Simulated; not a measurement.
# Molecular dynamics of SiH$_{3}$SIO (part 1 of 2)

System: SiH$_{3}$SIO.
Method: UKS PBE-d4/def2-SVP.

The geometry comes from this level: PBE0-D4/def2-TZVP.

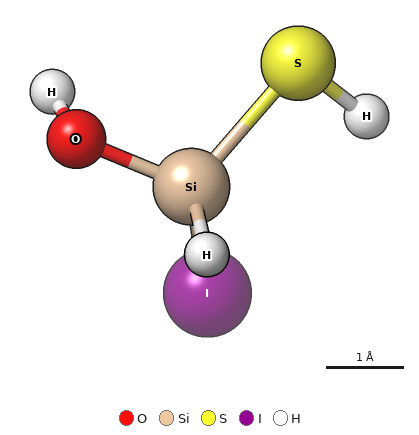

Fig. 1: The input geometry (ball-and-stick view, seen at a tilt). Bond lengths as drawn: H–O 0.96 Å, H–S 1.34 Å, H–Si 1.47 Å, I–Si 2.45 Å, O–Si 1.63 Å and S–Si 2.13 Å.

Results in brief:

```json
{"quantity": "outcome", "value": "finished"}
{"quantity": "mean temperature over the second half", "value": "562 K"}
{"quantity": "trajectory", "value": "30 steps, 30 fs"}
{"quantity": "ensemble", "value": "nvt_nose_hoover"}
{"quantity": "temperature in the input", "value": "1000 K"}
{"quantity": "time step", "value": "1 fs"}
{"quantity": "potential energy (last step)", "value": "−28893.6876 eV"}
{"quantity": "mean-field energy (last step)", "value": "−28893.4691 eV"}
{"quantity": "dispersion energy (last step)", "value": "−0.2185 eV"}
{"quantity": "SCF solution under orbital rotations (last step)", "value": "stable"}
{"quantity": "largest force (length of the vector) (last step)", "value": "1.640 eV/Å"}
{"quantity": "dipole moment (last step)", "value": "0.81 D"}
{"quantity": "hardware", "value": "4 threads of Intel Xeon, 15 GiB of memory available, shared host"}
{"quantity": "wall time", "value": "26 s (CPU time 94 s)"}
{"quantity": "peak memory", "value": "0.41 GiB"}
```

So short a trajectory is not equilibrated. The temperature stays far from the 1000 K of the thermostat over the second half: the run isn't equilibrated.

Input:
```yaml
crystal:
  periodic: [false, false, false]
  atoms:
    - {symbol: O, position_ang: [0.342070, 1.649093, -0.240278]}
    - {symbol: Si, position_ang: [0.259155, 0.124387, 0.331246]}
    - {symbol: S, position_ang: [0.489026, -1.224007, -1.300808]}
    - {symbol: I, position_ang: [-1.862344, -0.339587, 1.461389]}
    - {symbol: H, position_ang: [-0.277685, 1.904951, -0.927072]}
    - {symbol: H, position_ang: [1.324173, 0.023802, 1.344391]}
    - {symbol: H, position_ang: [-0.213195, -2.206741, -0.714567]}
basis:
  gaussian: {orbitals: def2-SVP}
magnetization: {spin_polarized: true, initial_magnetization: 0}
hamiltonian: {xc: {name: PBE}, dispersion: d4}
md: {timestep: 1 fs, n_steps: 30, ensemble: nvt_nose_hoover, temperature: 1000, initial_velocities: maxwell_boltzmann, seed: 829}
```

Command:
```bash
dft run in.yaml --threads 4 --pin off --events-out ev --progress --plain --max-ram 10444MiB
```

Output:
```
Functional definition: PBE
  name "PBE"
  cite "Perdew, Burke & Ernzerhof, Phys. Rev. Lett. 77, 3865 (1996) doi:10.1103/PhysRevLett.77.3865"
  parent pbe
  parameter kappa = 0.804
  parameter beta = 0.06672455060314922
  exchange = pbe_x(kappa = kappa, mu = beta*pi^2/3)
  correlation = pbe_c(beta = beta)
1034 factors; their error is unknown
mean field evaluation 1: about -28888.6489 eV, gradient 3.8e1 eV
mean field evaluation 2: about -28851.0537 eV, gradient 9.9e1 eV
mean field evaluation 4: about -28893.7871 eV, gradient 4.4e0 eV
mean field evaluation 8: about -28893.8932 eV, gradient 1.0e-1 eV
mean field evaluation 16: about -28893.8404 eV, gradient 4.1e-5 eV
mean field -28893.84039304 eV, -1061.8290494959 hartree, gradient 4.1e-5 eV, S^2 0.000000; 0 other end points of the search recorded, 0 dependent functions left out
the calculation of the forces begins
reference -28893.84042223 eV, -1061.8290505686 hartree; 33, 33 occupied and 58, 58 virtual orbitals, 1034 factors
md step     0: t =     0.00 fs  T =  1000.0 K  F+E_penalty+E_count = -28894.06194278 eV  E_kin = 0.646300 eV  conserved = -28893.41564278 eV  (28 SCF iters)
these checks for a lower state are left out or cut short: starts, cluster_reference, orbital_swaps, neighbouring_geometries, increment
1034 factors; their error is unknown
mean field -28893.79854225 eV, -1061.8275115078 hartree, gradient 8.1e-5 eV, S^2 0.000000; 0 other end points of the search recorded, 0 dependent functions left out
the calculation of the forces begins
reference -28893.79857135 eV, -1061.8275125772 hartree; 33, 33 occupied and 58, 58 virtual orbitals, 1034 factors
md step     1: t =     1.00 fs  T =   938.4 K  F+E_penalty+E_count = -28894.02009672 eV  E_kin = 0.606466 eV  conserved = -28893.41363168 eV  (27 SCF iters, 5 dispersion substeps)
[... from here on the SCF iterations and repeated set-up lines of each step are left out, up to the last step ...]
md step     2: t =     2.00 fs  T =   797.9 K  F+E_penalty+E_count = -28893.92477698 eV  E_kin = 0.515699 eV  conserved = -28893.40908746 eV  (27 SCF iters, 5 dispersion substeps)
md step     3: t =     3.00 fs  T =   672.9 K  F+E_penalty+E_count = -28893.84132550 eV  E_kin = 0.434893 eV  conserved = -28893.40646831 eV  (28 SCF iters, 5 dispersion substeps)
md step     4: t =     4.00 fs  T =   621.1 K  F+E_penalty+E_count = -28893.80912200 eV  E_kin = 0.401444 eV  conserved = -28893.40776273 eV  (28 SCF iters, 5 dispersion substeps)
md step     5: t =     5.00 fs  T =   621.1 K  F+E_penalty+E_count = -28893.81173822 eV  E_kin = 0.401418 eV  conserved = -28893.41048310 eV  (28 SCF iters, 5 dispersion substeps)
md step     6: t =     6.00 fs  T =   612.6 K  F+E_penalty+E_count = -28893.80792822 eV  E_kin = 0.395944 eV  conserved = -28893.41225481 eV  (28 SCF iters, 5 dispersion substeps)
md step     7: t =     7.00 fs  T =   550.6 K  F+E_penalty+E_count = -28893.76793814 eV  E_kin = 0.355856 eV  conserved = -28893.41248359 eV  (28 SCF iters, 5 dispersion substeps)
md step     8: t =     8.00 fs  T =   428.8 K  F+E_penalty+E_count = -28893.68745978 eV  E_kin = 0.277129 eV  conserved = -28893.41087062 eV  (28 SCF iters, 5 dispersion substeps)
md step     9: t =     9.00 fs  T =   287.5 K  F+E_penalty+E_count = -28893.59282010 eV  E_kin = 0.185801 eV  conserved = -28893.40768659 eV  (29 SCF iters, 5 dispersion substeps)
md step    10: t =    10.00 fs  T =   199.6 K  F+E_penalty+E_count = -28893.53339072 eV  E_kin = 0.129001 eV  conserved = -28893.40516623 eV  (30 SCF iters, 5 dispersion substeps)
md step    11: t =    11.00 fs  T =   218.5 K  F+E_penalty+E_count = -28893.54635230 eV  E_kin = 0.141232 eV  conserved = -28893.40601202 eV  (29 SCF iters, 5 dispersion substeps)
md step    12: t =    12.00 fs  T =   327.5 K  F+E_penalty+E_count = -28893.61972682 eV  E_kin = 0.211688 eV  conserved = -28893.40911074 eV  (29 SCF iters, 5 dispersion substeps)
md step    13: t =    13.00 fs  T =   460.2 K  F+E_penalty+E_count = -28893.70751051 eV  E_kin = 0.297452 eV  conserved = -28893.41142319 eV  (28 SCF iters, 5 dispersion substeps)
md step    14: t =    14.00 fs  T =   559.4 K  F+E_penalty+E_count = -28893.77211337 eV  E_kin = 0.361514 eV  conserved = -28893.41237913 eV  (29 SCF iters, 5 dispersion substeps)
md step    15: t =    15.00 fs  T =   598.9 K  F+E_penalty+E_count = -28893.79706216 eV  E_kin = 0.387054 eV  conserved = -28893.41229243 eV  (26 SCF iters, 5 dispersion substeps)
md step    16: t =    16.00 fs  T =   584.7 K  F+E_penalty+E_count = -28893.78548997 eV  E_kin = 0.377919 eV  conserved = -28893.41040275 eV  (26 SCF iters, 5 dispersion substeps)
md step    17: t =    17.00 fs  T =   563.9 K  F+E_penalty+E_count = -28893.76822331 eV  E_kin = 0.364439 eV  conserved = -28893.40717863 eV  (28 SCF iters, 5 dispersion substeps)
md step    18: t =    18.00 fs  T =   602.4 K  F+E_penalty+E_count = -28893.79167782 eV  E_kin = 0.389325 eV  conserved = -28893.40635270 eV  (28 SCF iters, 5 dispersion substeps)
md step    19: t =    19.00 fs  T =   711.7 K  F+E_penalty+E_count = -28893.86529356 eV  E_kin = 0.459959 eV  conserved = -28893.41005090 eV  (29 SCF iters, 5 dispersion substeps)
md step    20: t =    20.00 fs  T =   814.7 K  F+E_penalty+E_count = -28893.93542290 eV  E_kin = 0.526514 eV  conserved = -28893.41448773 eV  (28 SCF iters, 5 dispersion substeps)
md step    21: t =    21.00 fs  T =   820.3 K  F+E_penalty+E_count = -28893.93862712 eV  E_kin = 0.530168 eV  conserved = -28893.41498307 eV  (28 SCF iters, 5 dispersion substeps)
md step    22: t =    22.00 fs  T =   718.7 K  F+E_penalty+E_count = -28893.86837419 eV  E_kin = 0.464489 eV  conserved = -28893.41132080 eV  (29 SCF iters, 5 dispersion substeps)
md step    23: t =    23.00 fs  T =   585.2 K  F+E_penalty+E_count = -28893.77775320 eV  E_kin = 0.378184 eV  conserved = -28893.40780104 eV  (30 SCF iters, 5 dispersion substeps)
md step    24: t =    24.00 fs  T =   492.9 K  F+E_penalty+E_count = -28893.71758889 eV  E_kin = 0.318575 eV  conserved = -28893.40793491 eV  (30 SCF iters, 5 dispersion substeps)
md step    25: t =    25.00 fs  T =   445.6 K  F+E_penalty+E_count = -28893.68787780 eV  E_kin = 0.287971 eV  conserved = -28893.40945983 eV  (29 SCF iters, 5 dispersion substeps)
md step    26: t =    26.00 fs  T =   413.5 K  F+E_penalty+E_count = -28893.66651659 eV  E_kin = 0.267229 eV  conserved = -28893.40945071 eV  (30 SCF iters, 5 dispersion substeps)
md step    27: t =    27.00 fs  T =   390.9 K  F+E_penalty+E_count = -28893.65055036 eV  E_kin = 0.252625 eV  conserved = -28893.40869215 eV  (30 SCF iters, 5 dispersion substeps)
md step    28: t =    28.00 fs  T =   390.2 K  F+E_penalty+E_count = -28893.64935883 eV  E_kin = 0.252205 eV  conserved = -28893.40853945 eV  (31 SCF iters, 5 dispersion substeps)
md step    29: t =    29.00 fs  T =   414.7 K  F+E_penalty+E_count = -28893.66528297 eV  E_kin = 0.268044 eV  conserved = -28893.40929568 eV  (29 SCF iters, 5 dispersion substeps)
these checks for a lower state are left out or cut short: starts, cluster_reference, orbital_swaps, neighbouring_geometries, increment
1034 factors; their error is unknown
mean field -28893.46904349 eV, -1061.8154026516 hartree, gradient 2.4e-5 eV, S^2 0.000000; 0 other end points of the search recorded, 0 dependent functions left out
the calculation of the forces begins
reference -28893.46907359 eV, -1061.8154037576 hartree; 33, 33 occupied and 58, 58 virtual orbitals, 1034 factors
1034 factors; their error is unknown
mean field evaluation 256: about -28893.4690 eV, gradient 5.0e-5 eV
mean field -28893.46904349 eV, -1061.8154026516 hartree, gradient 2.4e-5 eV, S^2 0.000000; 1 other end points of the search recorded, 0 dependent functions left out
the calculation of the forces begins
reference -28893.46907359 eV, -1061.8154037576 hartree; 33, 33 occupied and 58, 58 virtual orbitals, 1034 factors
md step    30: t =    30.00 fs  T =   447.9 K  F+E_penalty+E_count = -28893.68755711 eV  E_kin = 0.289501 eV  conserved = -28893.41086664 eV  (29 SCF iters, 5 dispersion substeps)
```

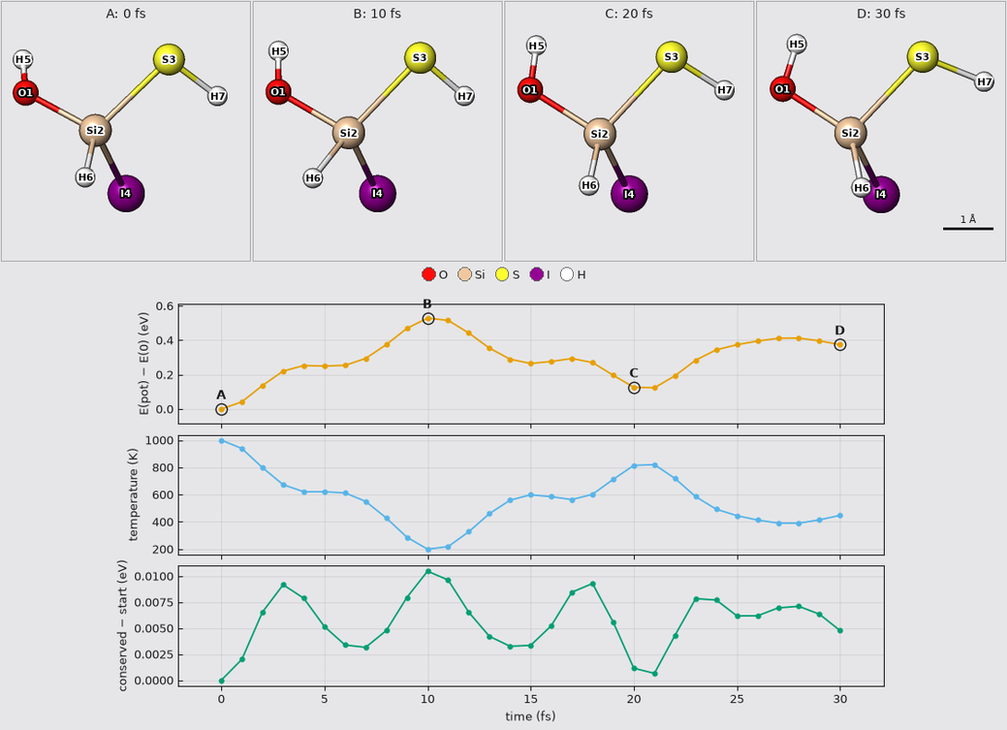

Fig. 2: Frames of the molecular dynamics (ball-and-stick, seen at a tilt) above the curves, on which the letters mark them. The trajectory kept here has 31 frames over 30 fs. The temperature starts at 1000 K, ranges from 200 to 1000 K and averages 562 K over the second half. The potential energy ends 0.374 eV above its first value. The conserved quantity stays within 0.01 eV. After an unweighted best fit of the last frame on the first, the root-mean-square displacement is 0.26 Å.

```
Total energy: -28893.68758720 eV, -1061.8234339848 hartree
Atom 0 at     0.346109     1.627250    -0.332485 Å, force     0.165953    -0.118009    -0.270657 eV/Å
Atom 1 at     0.248326     0.121432     0.379776 Å, force    -0.137408    -1.462098    -0.307453 eV/Å
Atom 2 at     0.537365    -1.190728    -1.353140 Å, force    -0.583095    -1.052255     0.094899 eV/Å
Atom 3 at    -1.874564    -0.336521     1.479805 Å, force    -0.617940     0.062077     0.155468 eV/Å
Atom 4 at     0.098703     1.505995    -1.286787 Å, force     0.157770     0.227688     0.589394 eV/Å
Atom 5 at     1.137253    -0.393222     1.482540 Å, force     0.347779     0.844700    -0.231775 eV/Å
Atom 6 at    -0.164044    -2.406222    -1.035732 Å, force     0.666942     1.497897    -0.029876 eV/Å
Dipole moment:     0.037628    -0.099773    -0.130943 e Å
```

Trajectory as extended XYZ (Å, eV, eV/Å), 28 of the 31 frames kept, from step=0 to step=30:
```
7
Properties=species:S:1:pos:R:3:forces:R:3 step=0 time_fs=0.0 energy=-28894.06194 temperature=1000.0
O     0.3421    1.6491   -0.2403    0.5376   0.9072   0.1311
Si    0.2592    0.1244    0.3312    0.0081  -0.6665   0.2766
S     0.4890   -1.2240   -1.3008    0.2956   0.0441  -0.5714
I    -1.8623   -0.3396    1.4614   -0.3689  -0.0893   0.2205
H    -0.2777    1.9050   -0.9271   -0.4540   0.1841  -0.5125
H     1.3242    0.0238    1.3444    0.2346  -0.0035   0.2571
H    -0.2132   -2.2067   -0.7146   -0.2529  -0.3760   0.1985
7
Properties=species:S:1:pos:R:3:forces:R:3 step=1 time_fs=1.0 energy=-28894.02010 temperature=938.4
O     0.3439    1.6437   -0.2401    0.3172   1.0354  -0.0980
Si    0.2534    0.1211    0.3364   -0.4752  -0.4913  -0.4453
S     0.4914   -1.2216   -1.3049   -0.2051  -0.6187  -0.0283
I    -1.8617   -0.3392    1.4615   -0.4328  -0.1270   0.2642
H    -0.2580    1.8979   -0.9481   -0.3250   0.1318  -0.3807
H     1.2976    0.0951    1.3124    0.8886  -0.1970   0.9332
H    -0.2316   -2.2225   -0.6889    0.2323   0.2669  -0.2449
7
Properties=species:S:1:pos:R:3:forces:R:3 step=2 time_fs=2.0 energy=-28893.92478 temperature=797.9
O     0.3460    1.6389   -0.2400   -0.0571   1.2216  -0.5425
Si    0.2476    0.1175    0.3413   -0.8000  -0.3737  -1.0071
S     0.4938   -1.2193   -1.3089   -0.5773  -1.0943   0.4167
I    -1.8611   -0.3388    1.4616   -0.4993  -0.1656   0.3090
H    -0.2414    1.8921   -0.9727   -0.0430   0.0038  -0.0342
H     1.2795    0.1646    1.2893    1.3854  -0.3180   1.4482
H    -0.2478   -2.2357   -0.6655    0.5912   0.7263  -0.5900
7
Properties=species:S:1:pos:R:3:forces:R:3 step=3 time_fs=3.0 energy=-28893.84133 temperature=672.9
O     0.3480    1.6348   -0.2402   -0.4069   1.3754  -0.9947
Si    0.2414    0.1139    0.3460   -0.7297  -0.2600  -1.1994
S     0.4960   -1.2174   -1.3129   -0.7976  -1.3558   0.7323
I    -1.8606   -0.3384    1.4617   -0.5689  -0.2037   0.3535
H    -0.2252    1.8863   -0.9977    0.2176  -0.1217   0.3296
H     1.2747    0.2310    1.2800    1.4861  -0.4090   1.5876
H    -0.2583   -2.2420   -0.6478    0.7994   0.9747  -0.8089
7
Properties=species:S:1:pos:R:3:forces:R:3 step=4 time_fs=4.0 energy=-28893.80912 temperature=621.1
O     0.3498    1.6315   -0.2410   -0.6096   1.4255  -1.2721
Si    0.2350    0.1102    0.3502   -0.2192  -0.0674  -0.9975
S     0.4979   -1.2158   -1.3166   -0.8760  -1.4207   0.9168
I    -1.8601   -0.3380    1.4619   -0.6416  -0.2400   0.3965
H    -0.2070    1.8794   -1.0195    0.3389  -0.1865   0.5408
H     1.2841    0.2935    1.2860    1.1424  -0.5397   1.3190
H    -0.2612   -2.2389   -0.6379    0.8651   1.0288  -0.9035
```
